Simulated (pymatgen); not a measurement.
# Cs₂KMnF₆: X-ray and neutron lines compared

Cs₂KMnF₆ (space group I4/mmm, No. 139), a = 6.126 Å and c = 8.981 Å. Both patterns were computed from this one structure by kinematic theory, for Co Kα radiation (1.7903 Å) and neutrons of 1.594 Å (nuclear scattering alone). The axis Q = 4π sin θ/λ doesn’t depend on the wavelength, so lines of the same planes stand at the same place.

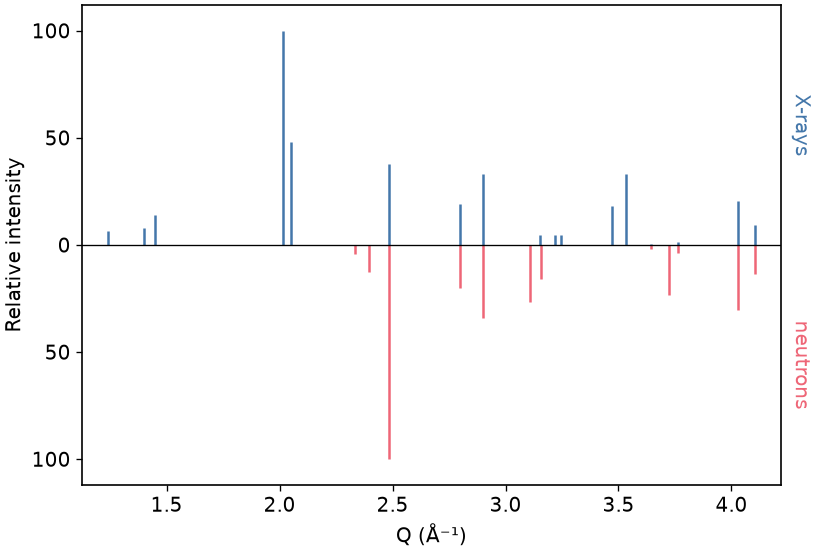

In the range that both cover, (112) (d = 3.118 Å) is the strongest line with X-rays and (202) (d = 2.530 Å) with neutrons. (202) goes from 38 % with X-rays to 100 % with neutrons. X-rays scatter from electrons, so Cs with 55 of them outweighs F with 9, and the atoms' scattering falls off towards high Q. Neutrons scatter from nuclei, without such a fall-off, and with scattering lengths that have nothing to do with the number of electrons: 5.4 fm for Cs, −3.7 fm for Mn, 3.7 fm for K and 5.7 fm for F. The negative sign of Mn means a phase opposite to that of the other nuclei. The X-ray pattern was computed with the atoms at rest, the neutron pattern with B factors of 0.3 to 0.5 Å². Both patterns are scaled to their strongest line in the range shown; lines under about 1 % are missing.

Wall times of the underlying runs (pymatgen, Cs2KMnF6), all on 1 thread of Arm Neoverse V1, shared host:

| run | wall time |
| --- | --- |
| X-ray powder pattern | 1.5 s |
| neutron powder pattern | 1.5 s |
